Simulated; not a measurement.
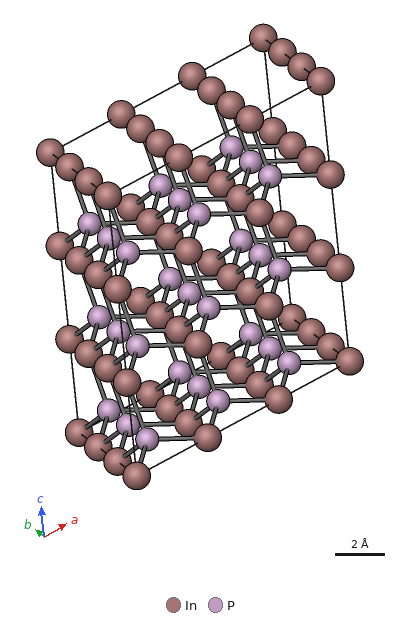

*The structure as given in the input (ball-and-stick view of the cell of the calculation, seen slightly off an axis). An atom can appear more than once, as a periodic image.*

InP: single-point calculation

The run: single-point calculation of InP (54 atoms in the cell). Method and program: DFT PBE, scalar-relativistic, plane waves, PAW, no spin polarisation.

The structure derives from an entry of the Crystallography Open Database.

The input:
```yaml
crystal:
  lattice:
    - [0.0, 8.7915, 8.7915]
    - [8.7915, 0.0, 8.7915]
    - [8.7915, 8.7915, 0.0]
  atoms:
    - { symbol: In, position: [0.0, 0.0, 0.0] }
    - { symbol: In, position: [0.0, 0.0, 0.333333] }
    - { symbol: In, position: [0.0, 0.0, 0.666667] }
    - { symbol: In, position: [0.0, 0.333333, 0.0] }
    - { symbol: In, position: [0.0, 0.333333, 0.333333] }
    - { symbol: In, position: [0.0, 0.333333, 0.666667] }
    - { symbol: In, position: [0.0, 0.666667, 0.0] }
    - { symbol: In, position: [0.0, 0.666667, 0.333333] }
    - { symbol: In, position: [0.0, 0.666667, 0.666667] }
    - { symbol: In, position: [0.333333, 0.0, 0.0] }
    - { symbol: In, position: [0.333333, 0.0, 0.333333] }
    - { symbol: In, position: [0.333333, 0.0, 0.666667] }
    - { symbol: In, position: [0.333333, 0.333333, 0.0] }
    - { symbol: In, position: [0.333333, 0.333333, 0.333333] }
    - { symbol: In, position: [0.333333, 0.333333, 0.666667] }
    - { symbol: In, position: [0.333333, 0.666667, 0.0] }
    - { symbol: In, position: [0.333333, 0.666667, 0.333333] }
    - { symbol: In, position: [0.333333, 0.666667, 0.666667] }
    - { symbol: In, position: [0.666667, 0.0, 0.0] }
    - { symbol: In, position: [0.666667, 0.0, 0.333333] }
    - { symbol: In, position: [0.666667, 0.0, 0.666667] }
    - { symbol: In, position: [0.666667, 0.333333, 0.0] }
    - { symbol: In, position: [0.666667, 0.333333, 0.333333] }
    - { symbol: In, position: [0.666667, 0.333333, 0.666667] }
    - { symbol: In, position: [0.666667, 0.666667, 0.0] }
    - { symbol: In, position: [0.666667, 0.666667, 0.333333] }
    - { symbol: In, position: [0.666667, 0.666667, 0.666667] }
    - { symbol: P, position: [0.083333, 0.083333, 0.083333] }
    - { symbol: P, position: [0.083333, 0.083333, 0.416667] }
    - { symbol: P, position: [0.083333, 0.083333, 0.75] }
    - { symbol: P, position: [0.083333, 0.416667, 0.083333] }
    - { symbol: P, position: [0.083333, 0.416667, 0.416667] }
    - { symbol: P, position: [0.083333, 0.416667, 0.75] }
    - { symbol: P, position: [0.083333, 0.75, 0.083333] }
    - { symbol: P, position: [0.083333, 0.75, 0.416667] }
    - { symbol: P, position: [0.083333, 0.75, 0.75] }
    - { symbol: P, position: [0.416667, 0.083333, 0.083333] }
    - { symbol: P, position: [0.416667, 0.083333, 0.416667] }
    - { symbol: P, position: [0.416667, 0.083333, 0.75] }
    - { symbol: P, position: [0.416667, 0.416667, 0.083333] }
    - { symbol: P, position: [0.416667, 0.416667, 0.416667] }
    - { symbol: P, position: [0.416667, 0.416667, 0.75] }
    - { symbol: P, position: [0.416667, 0.75, 0.083333] }
    - { symbol: P, position: [0.416667, 0.75, 0.416667] }
    - { symbol: P, position: [0.416667, 0.75, 0.75] }
    - { symbol: P, position: [0.75, 0.083333, 0.083333] }
    - { symbol: P, position: [0.75, 0.083333, 0.416667] }
    - { symbol: P, position: [0.75, 0.083333, 0.75] }
    - { symbol: P, position: [0.75, 0.416667, 0.083333] }
    - { symbol: P, position: [0.75, 0.416667, 0.416667] }
    - { symbol: P, position: [0.75, 0.416667, 0.75] }
    - { symbol: P, position: [0.75, 0.75, 0.083333] }
    - { symbol: P, position: [0.75, 0.75, 0.416667] }
    - { symbol: P, position: [0.75, 0.75, 0.75] }
basis:
  ecutwfc: 420
  fft_grid_basis: typed
kpoints:
  mp_grid: { grid: [1, 1, 1] }
hamiltonian:
  xc: pbe
  pseudopotentials: { kind: paw }
scf:
  occupations: { method: gaussian, width: 0.05 }
output:
  forces: true
  stress: false
  eigenvalues: true
  bader: false
  write_density: true
  volumetric_format: npy
```

Machine: 8 threads of Intel Xeon @ 2.50GHz (Skylake/Cascade Lake), 32 GiB of memory available, shared host.

Command:
```bash
dft run input.yaml --threads 8 --pin off --max-ram 16384MiB --backend cpu --events-out ev --progress --plain --runs-dir out
```

Output:
```
Warning: the atoms were moved onto the symmetric positions of the space group found under crystal.symmetry.tolerance 1.0e-5 (fractional; no operation is sought that the atoms, as they stand in a round, miss by more than twice it, and no atom is moved by as much as it), and the run uses the moved positions. Before a round's move an operation carried an atom to 2.03e-5 Å from where it should land, the largest such distance. Atom 13 (counting from 0) moved farthest, by 1.02e-5 Å; the longest move in fractions of the cell, of whichever atom, is 0.05 of the tolerance, in 1 round. To run the atoms as typed, lower crystal.symmetry.tolerance until the operations that they miss are no longer found, or set crystal.symmetry.detect: false (a key that needs symmetry detection or time reversal refuses this as the deck is read). The positions used, in the order of the run's atom list: position: [0.0, 0.0, 0.0]; position: [0.0, 0.0, 0.33333333333333337]; position: [0.0, 0.0, 0.6666666666666666]; position: [0.0, 0.33333333333333337, 0.0]; position: [0.0, 0.33333333333333337, 0.33333333333333337]; position: [0.0, 0.33333333333333337, 0.6666666666666666]; position: [0.0, 0.6666666666666666, 0.0]; position: [0.0, 0.6666666666666666, 0.33333333333333337]; position: [0.0, 0.6666666666666666, 0.6666666666666666]; position: [0.33333333333333337, 0.0, 0.0]; position: [0.33333333333333337, 0.0, 0.33333333333333337]; position: [0.33333333333333337, 0.0, 0.6666666666666666]; position: [0.33333333333333337, 0.33333333333333337, 0.0]; position: [0.33333333333333337, 0.33333333333333337, 0.33333333333333337]; position: [0.33333333333333337, 0.33333333333333337, 0.6666666666666666]; position: [0.33333333333333337, 0.6666666666666666, 0.0]; position: [0.33333333333333337, 0.6666666666666666, 0.33333333333333337]; position: [0.33333333333333337, 0.6666666666666666, 0.6666666666666666]; position: [0.6666666666666666, 0.0, 0.0]; position: [0.6666666666666666, 0.0, 0.33333333333333337]; position: [0.6666666666666666, 0.0, 0.6666666666666666]; position: [0.6666666666666666, 0.33333333333333337, 0.0]; position: [0.6666666666666666, 0.33333333333333337, 0.33333333333333337]; position: [0.6666666666666666, 0.33333333333333337, 0.6666666666666666]; position: [0.6666666666666666, 0.6666666666666666, 0.0]; position: [0.6666666666666666, 0.6666666666666666, 0.33333333333333337]; position: [0.6666666666666666, 0.6666666666666666, 0.6666666666666666]; position: [0.08333333333333334, 0.08333333333333334, 0.08333333333333334]; position: [0.08333333333333334, 0.08333333333333334, 0.4166666666666667]; position: [0.08333333333333334, 0.08333333333333334, 0.75]; position: [0.08333333333333334, 0.4166666666666667, 0.08333333333333334]; position: [0.08333333333333334, 0.4166666666666667, 0.4166666666666667]; position: [0.08333333333333334, 0.4166666666666667, 0.75]; position: [0.08333333333333334, 0.75, 0.08333333333333334]; position: [0.08333333333333334, 0.75, 0.4166666666666667]; position: [0.08333333333333334, 0.75, 0.75]; position: [0.4166666666666667, 0.08333333333333334, 0.08333333333333334]; position: [0.4166666666666667, 0.08333333333333334, 0.4166666666666667]; position: [0.4166666666666667, 0.08333333333333334, 0.75]; position: [0.4166666666666667, 0.4166666666666667, 0.08333333333333334]; position: [0.4166666666666667, 0.4166666666666667, 0.4166666666666667]; position: [0.4166666666666667, 0.4166666666666667, 0.75]; position: [0.4166666666666667, 0.75, 0.08333333333333334]; position: [0.4166666666666667, 0.75, 0.4166666666666667]; position: [0.4166666666666667, 0.75, 0.75]; position: [0.75, 0.08333333333333334, 0.08333333333333334]; position: [0.75, 0.08333333333333334, 0.4166666666666667]; position: [0.75, 0.08333333333333334, 0.75]; position: [0.75, 0.4166666666666667, 0.08333333333333334]; position: [0.75, 0.4166666666666667, 0.4166666666666667]; position: [0.75, 0.4166666666666667, 0.75]; position: [0.75, 0.75, 0.08333333333333334]; position: [0.75, 0.75, 0.4166666666666667]; position: [0.75, 0.75, 0.75];
Engine: dft, x86_64-unknown-linux-gnu
Pseudopotentials: kind: paw
Pseudopotential: In, paw, valence charge 13, recommended cutoff 420 eV (normal), In.paw
Pseudopotential: P, paw, valence charge 5, recommended cutoff 420 eV (normal), P.paw
Functional definition: PBE
  parameter kappa = 0.804
  parameter beta = 0.06672455060314922
  exchange = pbe_x(kappa = kappa, mu = beta*pi^2/3)
  correlation = pbe_c(beta = beta)
Crystal: 54 atoms, lattice volume = 1358.998 Å³
Basis set: ecut = 420 eV, 26469 PW (Γ), exchange–correlation on 180×180×180 points (8 copies of the dense FFT grid, shifted against one another)
Bands: 297, of which v1, the nominal top of the filled ones, is band 243 counted from 1 (242 counted from 0)
Symmetry: 648 space group operations
Space group: F-43m (ITA 216), of the structure as read, at distance tolerance 1.1e-4 Å
k-points: 1
Non-local potential: In, projectors of the file, l = 0: 2, l = 1: 2, l = 2: 2, l = 3: 2
Non-local potential: P, projectors of the file, l = 0: 2, l = 1: 2, l = 2: 2
PAW form: soft (Blöchl's): semilocal exchange-correlation on the pseudo side does not see the compensation charge
PAW one-centre angular grid: In, 590 points (default); XC on 64 Gauss nodes
PAW one-centre angular grid: P, 110 points (default); XC on 64 Gauss nodes
Initial density: superposition of atomic densities (neutral atoms: chi_scale 0, normalization atom), corrected by the library's trained network
Initial wavefunctions: pseudopotential atomic-orbital guess
Functional: x = pbe(κ = 0.804, μ = 0.2195149727645171), c = pbe(β = 0.06672455060314922)
SCF iter   1: F=—  HF=-171546.842208 eV  |F-HF|=—  |Δ(HF+E_count)|=         —  Δρ=3.07e-3  dr2=2.31e-1  ethr=1.77e-3  ⟨swp⟩=7.0  Hψ=1319  notcnv=0  defer=18
preconditioner: auto → Resta (q_TF=auto, 2.299 Å⁻¹)  ε∞=3.9  [insulator: Δε(μ)=0.702 eV  Ē_g=13.122 eV  σ=0.050 eV  W_gap=1.00  n_scr=282 (ndim 8)  ℏωp=22.2 eV  f_vac=0.021  D(μ)=0.00/eV (n_scr^D=0)  ε∞_Penn≈3.9]
SCF iter   2: F=—  HF=-171546.774844 eV  |F-HF|=—  |Δ(HF+E_count)|=   6.74e-2  Δρ=1.44e-3  dr2=4.28e-2  ethr=4.76e-5  ⟨swp⟩=2.0  Hψ=397  notcnv=0  defer=27
SCF iter   3: F=—  HF=-171546.774438 eV  |F-HF|=—  |Δ(HF+E_count)|=   4.06e-4  Δρ=4.15e-4  dr2=3.62e-3  ethr=8.81e-6  ⟨swp⟩=2.0  Hψ=351  notcnv=0  defer=11
automatic band count: iteration 3 solves 281 bands in place of 297: the levels show a gap, and the empty bands left out lie too high to hold charge; the band table lists the bands solved (type scf.n_extra_bands for more)
SCF iter   4: F=—  HF=-171546.777207 eV  |F-HF|=—  |Δ(HF+E_count)|=   2.77e-3  Δρ=1.00e-4  dr2=2.26e-4  ethr=7.44e-7  ⟨swp⟩=2.0  Hψ=360  notcnv=0  defer=11
SCF iter   5: F=—  HF=-171546.777459 eV  |F-HF|=—  |Δ(HF+E_count)|=   2.52e-4  Δρ=3.98e-5  dr2=1.53e-5  ethr=4.64e-8  ⟨swp⟩=3.0  Hψ=516  notcnv=0  defer=11
SCF iter   6: F=—  HF=-171546.778379 eV  |F-HF|=—  |Δ(HF+E_count)|=   9.20e-4  Δρ=5.32e-6  dr2=3.94e-7  ethr=3.14e-9  ⟨swp⟩=2.0  Hψ=450  notcnv=0  defer=11
SCF iter   7: F=-171546.778380 eV  HF=-171546.778380 eV  |F-HF|=4.12e-8  |Δ(HF+E_count)|=   1.00e-6  Δρ=1.05e-6  dr2=1.11e-8  ethr=2.06e-11  ⟨swp⟩=14.0  Hψ=1304  notcnv=0
SCF 1 converged in 7 iterations: F = -171546.778380 eV  dr2 = 1.11e-8
  greatest PAW one-centre occupation: 0.981 electrons in one spin orbital (limit 2), on the In atom at site 26 (counted from 0), in its partial waves of l = 2
```

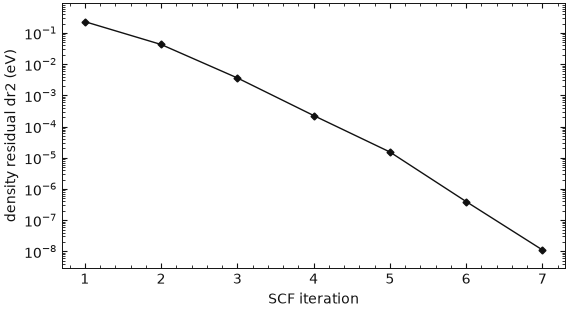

*Convergence of the self-consistent field: density residual dr2 against the SCF iteration.*

The residual falls at every step.

```
SCF converged after 7 iterations
Free energy (F): -171546.778380 eV
Harris-Foulkes:  -171546.778380 eV  (|F-HF|=4.12e-8)
Internal energy: -171546.778380 eV  (E = F + TS)
E sigma→0 (E₀):  -171546.778380 eV
Fermi energy:    7.460208 eV
--- Per-component energies (eV) ---
  E_band       = -1377.660549
  E_kinetic    = 8507.093115
  E_local      = -37791.777546  (includes V_loc(G=0)·N_el)
  E_nonlocal   = 10844.763853
  E_hartree    = 14922.044279
  E_xc         = -7473.315178
  E_vxc        = -4323.913956  (∫ρ·V_xc dr)
  E_paw        = -127596.463972  (= ΣΔE_a)
  E_vpaw       = -8457.905910  (= ΣTr[D̂ρ^β])
  E_aug_tail   = 0.000799  (compensation charges beyond the density's cutoff)
  E_ewald      = -32959.123732
  E_smearing   = -0.000000  (= −TS)
  E_closure    = 0.000000  (closes the sum)
  Σ components = -171546.778380   (vs F -171546.778380, Δ=0.00e0)
--- Forces (eV/Å), atoms counted from 1 ---
  atom   1  In     0.00000000     0.00000000     0.00000000
  atom   2  In     0.00000000     0.00000000     0.00000000
  atom   3  In     0.00000000     0.00000000     0.00000000
  atom   4  In    -0.00000000     0.00000000     0.00000000
  atom   5  In     0.00000000     0.00000000     0.00000000
  atom   6  In     0.00000000     0.00000000     0.00000000
  atom   7  In     0.00000000     0.00000000     0.00000000
  atom   8  In    -0.00000000     0.00000000     0.00000000
  atom   9  In     0.00000000     0.00000000     0.00000000
  atom  10  In     0.00000000     0.00000000     0.00000000
  atom  11  In    -0.00000000     0.00000000     0.00000000
  atom  12  In    -0.00000000     0.00000000     0.00000000
  atom  13  In    -0.00000000     0.00000000     0.00000000
  atom  14  In    -0.00000000     0.00000000     0.00000000
  atom  15  In    -0.00000000     0.00000000     0.00000000
  atom  16  In     0.00000000     0.00000000     0.00000000
  atom  17  In     0.00000000     0.00000000     0.00000000
  atom  18  In     0.00000000     0.00000000     0.00000000
  atom  19  In    -0.00000000     0.00000000     0.00000000
  atom  20  In     0.00000000     0.00000000     0.00000000
  atom  21  In     0.00000000     0.00000000     0.00000000
  atom  22  In     0.00000000     0.00000000     0.00000000
  atom  23  In     0.00000000     0.00000000     0.00000000
  atom  24  In     0.00000000     0.00000000     0.00000000
  atom  25  In     0.00000000     0.00000000     0.00000000
  atom  26  In     0.00000000     0.00000000     0.00000000
  atom  27  In     0.00000000     0.00000000     0.00000000
  atom  28  P      0.00000000    -0.00000000    -0.00000000
  atom  29  P      0.00000000    -0.00000000    -0.00000000
  atom  30  P      0.00000000    -0.00000000     0.00000000
  atom  31  P      0.00000000    -0.00000000    -0.00000000
  atom  32  P      0.00000000     0.00000000    -0.00000000
  atom  33  P      0.00000000     0.00000000    -0.00000000
  atom  34  P      0.00000000    -0.00000000    -0.00000000
  atom  35  P      0.00000000    -0.00000000    -0.00000000
  atom  36  P      0.00000000    -0.00000000    -0.00000000
  atom  37  P      0.00000000    -0.00000000    -0.00000000
  atom  38  P      0.00000000    -0.00000000    -0.00000000
  atom  39  P      0.00000000    -0.00000000    -0.00000000
  atom  40  P      0.00000000    -0.00000000     0.00000000
  atom  41  P      0.00000000    -0.00000000    -0.00000000
  atom  42  P      0.00000000    -0.00000000    -0.00000000
  atom  43  P      0.00000000    -0.00000000    -0.00000000
  atom  44  P      0.00000000    -0.00000000    -0.00000000
  atom  45  P      0.00000000    -0.00000000    -0.00000000
  atom  46  P      0.00000000    -0.00000000    -0.00000000
  atom  47  P      0.00000000    -0.00000000     0.00000000
  atom  48  P      0.00000000    -0.00000000    -0.00000000
  atom  49  P      0.00000000    -0.00000000    -0.00000000
  atom  50  P      0.00000000    -0.00000000     0.00000000
  atom  51  P      0.00000000    -0.00000000    -0.00000000
  atom  52  P      0.00000000     0.00000000    -0.00000000
  atom  53  P      0.00000000     0.00000000    -0.00000000
  atom  54  P      0.00000000     0.00000000    -0.00000000
  max |Σ_I F_I| component: 1.31e-22 eV/Å
--- Band table (eV) ---
  k-point 0: bands = ["-7.3366", "-7.3366", "-7.3366", "-7.3366", "-7.3366", "-7.3366", "-7.3327", "-7.3327", "-7.3327", "-7.3327", ... 71 levels left out ..., "-7.0883", "-7.0883", "-7.0883", "-7.0883", "-7.0883", "-7.0883", "-7.0654", "-7.0654", "-7.0654", "-7.0654", "-7.0654", "-7.0654", "-7.0654", "-7.0654", "-7.0654", "-7.0654", "-7.0654", "-7.0654", "-7.0519", "-7.0519", "-7.0447", "-7.0447", "-7.0447", "-7.0447", "-7.0447", "-7.0447", "-7.0447", "-7.0447", "-7.0447",
      "-7.0447", "-7.0447", "-7.0447", "-7.0447", "-7.0447", "-7.0447", "-7.0447", "-7.0399", "-7.0399", "-7.0399", "-7.0399", "-7.0399", "-7.0399", "-7.0399", "-7.0399", "-7.0399", "-7.0399", "-7.0399", "-7.0399", "-7.0258", "-7.0258", "-7.0258", "-7.0258", "-7.0258", "-7.0258", "-4.4136", "-3.2884", "-3.2884", "-3.2884", "-3.2884", "-3.2884", "-3.2884", "-3.2884", "-3.2884", "-2.9057", "-2.9057", "-2.9057", "-2.9057", "-2.9057", "-2.9057",
      "-2.1626", "-2.1626", "-2.1626", "-2.1626", "-2.1626", "-2.1626", "-2.1626", "-2.1626", "-2.1626", "-2.1626", "-2.1626", "-2.1626", "1.5850", "1.5850", "1.5850", "1.5850", "1.5850", "1.5850", "1.5850", "1.5850", "1.5850", "1.5850", "1.5850", "1.5850", "2.5096", "2.5096", "2.5096", "2.5096", "2.5096", "2.5096", "2.5096", "2.5096", "2.6255", "2.6255", "2.6255", "2.6255", "2.6255", "2.6255", "3.6908", "3.6908",
      "3.6908", "3.6908", "3.6908", "3.6908", "3.6908", "3.6908", "3.6908", "3.6908", "3.6908", "3.6908", "5.1915", "5.1915", "5.1915", "5.1915", "5.1915", "5.1915", "5.1915", "5.1915", "5.1915", "5.1915", "5.1915", "5.1915", "5.4246", "5.4246", "5.4246", "5.4246", "5.4246", "5.4246", "5.4246", "5.4246", "5.4246", "5.4246", "5.4246", "5.4246", "6.3278", "6.3278", "6.3278", "6.3278", "6.3278", "6.3278",
      "6.3278", "6.3278", "6.3278", "6.3278", "6.3278", "6.3278", "6.3278", "6.3278", "6.3278", "6.3278", "7.1178", "7.1178", "7.1178", "7.7986", "8.7232", "8.7232", "8.7232", "8.7232", "8.7232", "8.7232", "8.7232", "8.7232", "9.1015", "9.1015", "9.1015", "9.1015", "9.1015", "9.1015", "9.6732", "9.6732", "9.6732", "9.6732", "9.6732", "9.6732", "9.6732", "9.6732", "9.6732", "9.6732", "9.6732", "9.6732",
      "9.9230", "9.9230", "9.9230", "9.9230", "9.9230", "9.9230", "11.1220", "11.1220", "11.1220", "11.9073", "11.9073"]
```

Results in brief:

| quantity | value |
| --- | --- |
| outcome | converged |
| space group (tolerance 0.01 Å) | F-43m (216) |
| electrons treated | 486 |
| free energy | −171546.7784 eV |
| Fermi energy | 7.460 eV |
| gap on the k-point mesh | 0.68 eV |
| largest force (length of the vector) | under 0.001 eV/Å |
| wall time | 5.2 s (CPU time 32 s) |
| peak memory | 1.7 GiB |

Remarks:

The program warns: the structure was made exactly symmetric.
